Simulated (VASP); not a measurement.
# Electron bands of LaP, by element

LaP (space group Fm3̄m, No. 225), a = 5.944 Å. A PBEsol calculation by VASP (11 × 11 × 11 k-points). The size of the dots shows how much of each state lies on each element, as shares of the weight projected on atoms.

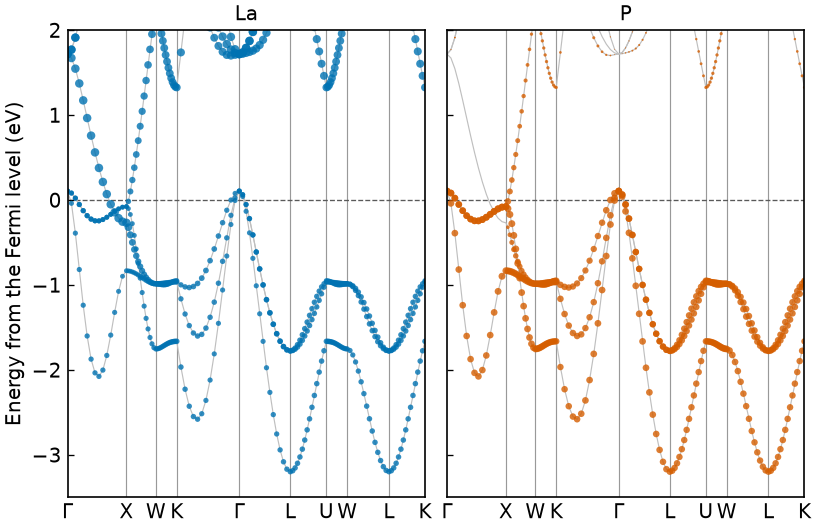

Within 0.3 eV of the Fermi level the states on these lines have 57 % of their weight on P and 43 % on La.

Run time: 27 s on 2 MPI ranks of Intel Xeon 6975P-C (Granite Rapids), shared host (VASP, SCF and bands, PBEsol, LaP, 2 atoms, k-mesh 11×11×11, cutoff 400 eV).
